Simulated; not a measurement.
# The self-interstitial Ge_i (6-fold void) in ThGeO4 (I4_1/amd) at charge +3, part 2 of 2

Aim: the structure, spin and electronic states of Ge_i (6-fold void) in ThGeO4 (I4_1/amd) with charge +3. The model is a cell of 48 host atoms with 1 Ge put in.

Plane-wave PAW DFT, PBEsol; relaxation and single points of a defect supercell at fixed charge in a uniform background.

So far: The starting structure; Geometry, PBEsol.

### Step 2. Geometry, PBEsol (continued)

Level of this step: plane-wave PAW DFT, PBEsol; relaxation of all atoms of a defect supercell at fixed charge in a uniform background.

The steps of the relaxation:

```
step  energy less that of the first step (eV)  largest force component (eV/Å)
   1                                   0.0000                         10.5149
   2                                  -4.4492                          3.8619
   3                                  -5.6895                          1.9212
   4                                  -6.3442                          1.6452
   5                                  -6.8345                          1.6880
   6                                  -7.2690                          1.0290
   7                                  -7.8544                          0.8254
   8                                  -7.9137                          1.1559
   9                                  -8.0047                          0.1579
  10                                  -7.9961                          0.1866
  11                                  -8.0178                          0.0401
  12                                  -8.0184                          0.0476
  13                                  -8.0188                          0.0175
```

Relaxation step 10 was tried and not accepted.

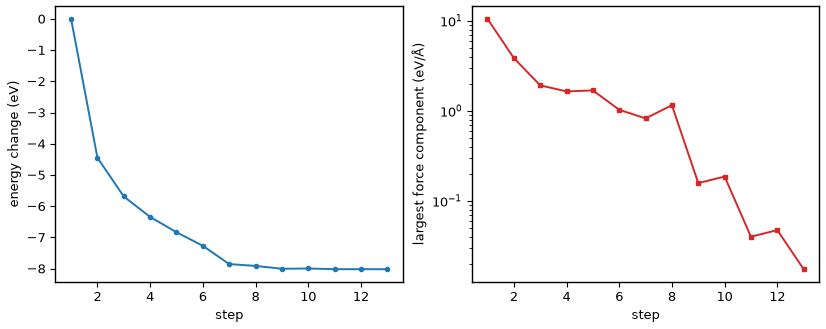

Energy and largest force along the relaxation.

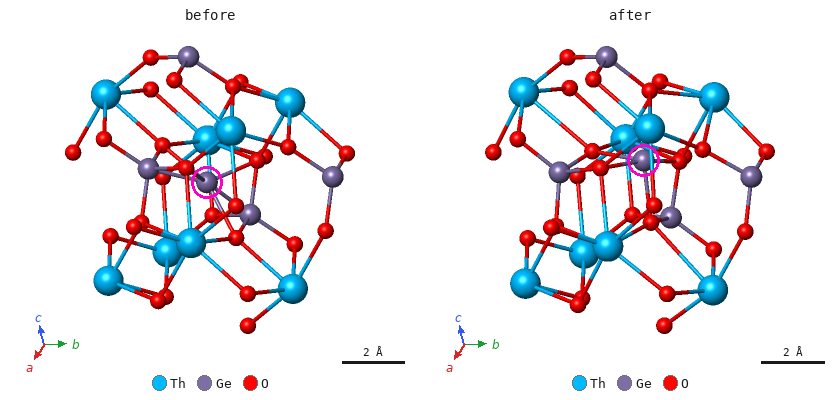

Before and after: the atoms that start within 5 Å of the centre. Ge49, which moves most, is ringed if it is among them.

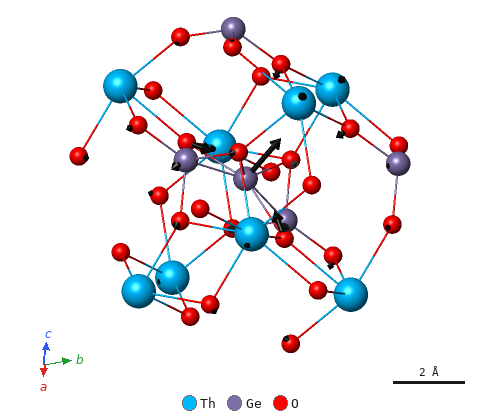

Displacements in the relaxation from the typed sites near the centre, exaggerated, the mean shift taken out; the longest in the cell stands for 1.04 Å.

The atoms that moved most (Å, from the sites as typed, ahead of the random displacement, the mean shift of all atoms taken out):

```
atom      dx      dy      dz  length
Ge49   1.043  -0.009   0.010   1.043
 O41   0.220   0.069  -0.484   0.536
 O32   0.216  -0.079   0.476   0.529
Ge12  -0.169  -0.222  -0.053   0.284
Ge13  -0.163   0.207   0.052   0.268
 O20  -0.225   0.020  -0.065   0.235
 O39  -0.201  -0.011   0.069   0.213
 Th8   0.126   0.148   0.069   0.206
```

The largest force component ends at 0.0175 eV/Å, within the tolerance of 0.02 eV/Å. The energy fell by 8.02 eV, counted from the randomly displaced start.

Neighbours of Ge49 at the end:

```
atom  distance (Å)
 O36         1.997
 O41         2.002
 O27         2.006
 O32         2.027
 O20         2.298
 O39         2.331
Ge12         2.723
Ge13         2.728
```

### Step 3. Single point

This run also reports how far each state near the gap is spread, and the spin density at the nuclei.

Contents of qp3_M1.point/input.yaml:

```yaml
crystal:
  checkpoint: "../qp3_M1.relax.run"
  host: checkpoint
total_charge: 3
basis:
  ecutwfc: 420
  xc_grid: 2
hamiltonian:
  xc: pbesol
kpoints:
  mp_grid: { grid: [1, 1, 1], shift: [0.25, 0.25, 0.25] }
magnetization:
  spin_polarized: true
  initial_magnetization: 1
  spin_locking: { lock_magnetization: hard }
scf:
  occupations: { method: fixed }
  max_iter: 100
output:
  forces: true
  eigenvalues: true
  charged_corrections:
    epsilon: [3.93, 3.93, 4.27]
    static_epsilon: [14.55, 14.55, 13.71]
    defect_position: [0.9065, 0.2185, 0.8435]
  eigenstates: { localisation: true }
  populations: true
  efg: {}
checkpoint:
  read: "../qp3_M1.relax.run"
  write: "../qp3_M1.point.run"
  compress: false
  write_wavefunctions: false
  write_every: 100000
```

Command:

```
dft run input.yaml --threads 4 --pin off --max-ram 7536MiB --backend cpu --events-out ev --progress --plain --runs-dir out
```

Numbers of over 12 decimals in the logs are rounded to 6 here.

What it wrote:

```text
[...]
crystal.checkpoint: the structure is that of <dir>, a `relax` run, at its step 13: its result, under pbesol at a charge of 3 e; 49 atoms read, 0 with a starting moment; crystal.structure_sha256 for this input is
Th: projections on atomic orbitals take those of the free atom [Xe 4f14 5d10] 5f0 6s2 6p6 6d2 7s2, of charge +0.00 (hamiltonian.pseudopotentials.projection_atoms); [...]
Th: output.efg is read without spin–orbit coupling, which moves field gradients at and beside such atoms by some per cent and up to a factor of two; PAW files take it under magnetization.noncollinear and magnetization.spin_orbit
[...]
Crystal: 49 atoms, lattice volume = 684.155 Å³
Basis set: ecut = 420 eV, 13357 PW (Γ), exchange–correlation on 144×144×144 points (8 copies of the dense FFT grid, shifted against one another)
Bands: 255, of which v1, the nominal top of the filled ones, is band 206 counted from 1 (205 counted from 0)
Symmetry: 1 space group operations
[...]
k-points: 1
[...]
Stability of the state it starts from, as read at its close in the collinear treatment: not read negative (Ritz values of 1 − χ₀K, real part plus size of imaginary part, from 1.1 to 1.3, by its mixing steps under no symmetry); [...]
Starting moments: Σ|m| = 1 μB on 49 of 49 sites; this step starts from the density that it was given
[...]
SCF iter   1: F=—  HF=-160759.303879 eV  |F-HF|=—  |Δ(HF+E_count)|=         —  Δρ=7.93e-7 (↑7.80e-7 ↓7.93e-7)  dr2=1.60e-8  dr2_m=6.89e-11  M=1.000 μB ∫|m|=1.105 μB  β_m=0.30  ethr=1.22e-11  ⟨swp⟩=3.5  Hψ=1259  notcnv=0
[...]
SCF iter   2: F=-160759.303879 eV  HF=-160759.303879 eV  |F-HF|=3.26e-9  |Δ(HF+E_count)|=  4.66e-10  Δρ=4.00e-7 (↑4.00e-7 ↓3.82e-7)  dr2=5.04e-9  dr2_m=3.78e-11  M=1.000 μB ∫|m|=1.105 μB  ethr=3.89e-12  ⟨swp⟩=2.0  Hψ=913  notcnv=0
SCF 1 converged in 2 iterations: F = -160759.303879 eV  dr2 = 5.04e-9
[...]
SCF converged after 2 iterations
[...]
Magnetization: 1.0000 μB (206.0000 up, 205.0000 down)
Absolute magnetization: 1.0676 μB (∫|ρ↑−ρ↓|, with the PAW one-centre terms)
[...]
Per-site moments (μB) at R_I (Å): [(0.000555635, 0.952686), (0.00301295, 0.949403), (0.000241734, 0.925461), [... 46 left out ...]
Free energy (F): -160759.303879 eV
[...]
Internal energy: -160759.303879 eV  (E = F + TS)
E sigma→0 (E₀):  -160759.303879 eV
Fermi energy:    10.225665 (↑ 10.225665, ↓ 8.066908) eV
[...]
--- Forces (eV/Å), atoms counted from 1 ---
  atom   1  Th    -0.00168101     0.00073728     0.00574514
  atom   2  Th     0.00761639    -0.00408904    -0.00342187
  [... 4 atoms left out ...]
  atom   7  Th    -0.00157623    -0.00871155    -0.00301976
  [... 4 atoms left out ...]
  atom  12  Ge    -0.00314287    -0.00029403    -0.00520003
  atom  13  Ge     0.00004618     0.00020917     0.00587982
  [... 10 atoms left out ...]
  atom  24  O      0.00169824     0.00222381    -0.00001426
  [... 2 atoms left out ...]
  atom  27  O      0.00094798    -0.00063427    -0.00066525
  [... 4 atoms left out ...]
  atom  32  O     -0.00521759     0.00403277    -0.00476717
  [... 3 atoms left out ...]
  atom  36  O     -0.00490463    -0.00997263    -0.00280805
  [... 4 atoms left out ...]
  atom  41  O      0.00078883     0.00457952     0.00627577
  [... 3 atoms left out ...]
  atom  45  O      0.00724795     0.00103889    -0.00247080
  [... 3 atoms left out ...]
  atom  49  Ge     0.00579463     0.00563267    -0.00523490
  max |Σ_I F_I| component: 7.01e-6 eV/Å
--- PAW observables at the nuclei: V_zz in 10²¹ V/m², potentials from the cell's mean, atoms counted from 1 ---
  [... 12 lines on atoms farther from the defect left out ...]
  atom   7  Th V_zz =   +19.172048   η = 0.7851   by run symmetry: allowed
            electrostatic potential = -20415.195217 V   contact ρ = 31035289.956789 e/Å³   contact ρ_s (e/Å³): all electrons +0.442383, valence +0.490100
  [... 8 lines on atoms farther from the defect left out ...]
  atom  12  Ge V_zz =   -11.372050   η = 0.9118   by run symmetry: allowed
[...]
atom  13  Ge V_zz =   -11.166661   η = 0.9457   by run symmetry: allowed
[...]
atom  24  O  V_zz =    +9.531696   η = 0.1517   by run symmetry: allowed
[...]
atom  27  O  V_zz =    -6.951327   η = 0.8906   by run symmetry: allowed
[...]
atom  32  O  V_zz =    -8.648589   η = 0.4804   by run symmetry: allowed
[...]
atom  36  O  V_zz =    -7.086042   η = 0.8693   by run symmetry: allowed
[...]
atom  41  O  V_zz =    -8.690593   η = 0.4762   by run symmetry: allowed
[...]
atom  45  O  V_zz =    +9.458988   η = 0.1668   by run symmetry: allowed
[...]
atom  49  Ge V_zz =    -4.697380   η = 0.7035   by run symmetry: allowed
[...]
F Makov-Payne    = n/a  (the rows are of the electrons' constant alone; dft place-levels tells what screens the charge)
[...]
--- Band table (eV) ---
[...]
--- Löwdin populations: 49 sites ---
  site symbol       q [e]    m [muB]
     0     Th     10.7273     0.0036
     1     Th     10.7383     0.0116
  [... 4 atoms left out ...]
     6     Th     10.7362     0.0105
  [... 4 atoms left out ...]
    11     Ge     12.4994     0.0028
    12     Ge     12.5004     0.0035
  [... 10 atoms left out ...]
    23      O      6.5739     0.0035
  [... 2 atoms left out ...]
    26      O      6.5857     0.1037
  [... 4 atoms left out ...]
    31      O      6.6377     0.0453
  [... 3 atoms left out ...]
    35      O      6.5877     0.0981
  [... 4 atoms left out ...]
    40      O      6.6374     0.0417
  [... 3 atoms left out ...]
    44      O      6.5710     0.0024
  [... 3 atoms left out ...]
    48     Ge     12.8824     0.3602
  spilling = 0.003786 (of n_electrons = 411.000000)
```

Wall time 21 s (4 threads of Arm Neoverse V2, shared host); peak memory 2 GiB; 75 s of CPU time.

States next to the filling edge at the first k-point, on the run's own zero (eigenstates.tsv). The participation number counts the atoms that a state is spread over, of 49; bands count from 0.

```
spin  band  energy (eV)  occupation  participation  largest share on  share
down   199        7.722        1.00           26.5               O35   0.07
down   200        7.784        1.00           18.6               O31   0.11
down   201        7.817        1.00           22.1               O21   0.11
down   202        7.869        1.00           22.6               O21   0.09
down   203        7.971        1.00           23.8               O21   0.07
down   204        8.067        1.00           11.8               O37   0.13
down   205       10.626        0.00            8.1              Ge49   0.28
down   206       12.430        0.00           41.3              Ge15   0.04
down   207       12.943        0.00           28.3               Th2   0.08
down   208       12.992        0.00           20.2               Th7   0.12
down   209       13.128        0.00           23.3               Th2   0.08
  up   200        7.774        1.00           18.3               O31   0.11
  up   201        7.807        1.00           21.5               O21   0.11
  up   202        7.862        1.00           22.3               O21   0.10
  up   203        7.964        1.00           23.9               O21   0.07
  up   204        8.052        1.00           11.7               O37   0.14
  up   205       10.226        1.00            7.6              Ge49   0.28
  up   206       12.382        0.00           41.9              Ge15   0.04
  up   207       12.913        0.00           30.3               Th2   0.07
  up   208       12.974        0.00           20.5               Th7   0.12
  up   209       13.057        0.00           19.8               Th8   0.11
  up   210       13.146        0.00           22.4               Th4   0.10
```

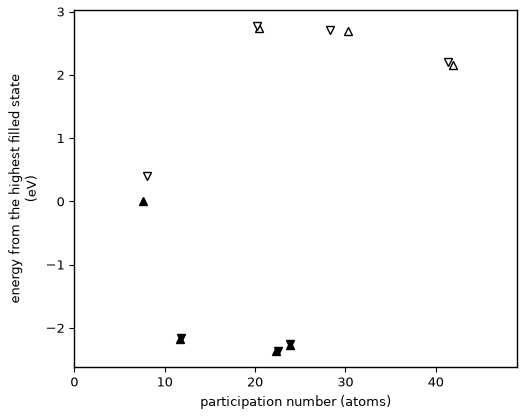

States next to the filling edge at the first k-point: energy against spread. Filled marks are occupied, open marks empty; triangles up and down are the spins.

Under PBEsol at one point at (¼, ¼, ¼), the highest filled state is spin up, spread over 8 of 49 atoms, and the lowest empty one, 0.40 eV above it, is spin down, spread over 8 of 49 atoms.

Löwdin populations of the atoms near the centre, and their excess over far atoms of the same element, which can also hold differences between inequivalent host sites (the log counts sites from 0):

```
atom  distance from the centre (Å)  electrons  excess
Ge49                          1.05     12.882   0.386
 O41                          1.57      6.637   0.064
 O32                          1.58      6.638   0.064
 O36                          2.15      6.588   0.014
 O27                          2.16      6.586   0.012
Ge13                          2.25     12.500   0.004
Ge12                          2.25     12.499   0.003
 O24                          2.72      6.574   0.000
```

The largest moments in the atoms' spheres: Ge49 0.17, O27 0.09, O36 0.09, O20 0.08, O39 0.08, O32 0.04 μB.

Contact couplings A = (2/3) μ0 ge μB gN μN ρs / (2S h), for each element's most abundant magnetic isotope:

```
atom  isotope  distance from the centre (Å)  contact spin density (e/Å³)  A (MHz)
Ge49     73Ge                          1.05                         45.9  -1064.3
 O20      17O                          3.23                         1.03    -92.2
 O39      17O                          3.25                        0.968    -87.0
 O27      17O                          2.16                        0.752    -67.6
 O36      17O                          2.15                        0.723    -64.9
 O32      17O                          1.58                        0.482    -43.3
 O41      17O                          1.57                        0.454    -40.8
 Th5    229Th                          4.50                         1.00     21.4
 Th4    229Th                          4.49                        0.887     18.9
Ge11     73Ge                          4.34                        0.720    -16.7
```

### Step 4. What came out

| Quantity | Value |
| --- | --- |
| charge | +3 |
| total moment | 1.00 μB, locked in the input |
| energy gained in the first finished relaxation of this state as set up | 8.02 eV, from the start as set up |
| largest displacement from the places given at the start | 1.04 Å |
| neighbours of Ge49 | O 2.00, O 2.00, O 2.01, O 2.03, O 2.30, O 2.33 Å |
| highest filled state at the first k-point | spin up, spread over 8 of 49 atoms |
| lowest empty state at the first k-point | 0.40 eV above it, spin down, spread over 8 of 49 atoms |
| largest moment in an atom's sphere | 0.17 μB on Ge49 |
| largest contact hyperfine coupling | -1064 MHz (73Ge, Ge49) |

**Reading.** At charge +3 the cell relaxes by 8.02 eV from its start (a figure that depends in part on that start) in its first finished relaxation; after the last one (PBEsol) atoms stand up to 1.04 Å from the places given at the start; at the first k-point the highest filled state is spread over 8 of 49 atoms and the lowest empty one lies 0.40 eV above it. The energy fell by 8.019 eV from the randomly displaced start; against the sites as typed, Ge49 ends farthest off, by 1.04 Å, once the mean shift is taken out. Ge49 ends 1.05 Å from where it was put, so the defect's name tells the start alone. What this leaves open: one k-point off the zone centre stands for the whole zone; PBEsol makes the gap too small and tends to spread out bound carriers; spin–orbit coupling, which can matter with heavy atoms, is left out.

[Logs are printed without paths, hosts, clocks, repeated set-up lines and the standing remarks that a program may print on its own settings, such as how far it seeks lower states.]

[Hosts, paths, dates, database ids (printed as entryN), source tags and the programs' standing remarks are cut or masked in the printed files.]

[A defect's name tells the site on which it was built; relaxed atoms can leave that site.]

[For some hosts the program warned that the k-mesh of the response run may be too coarse for force constants and the static dielectric constant; such warnings are not shown here.]
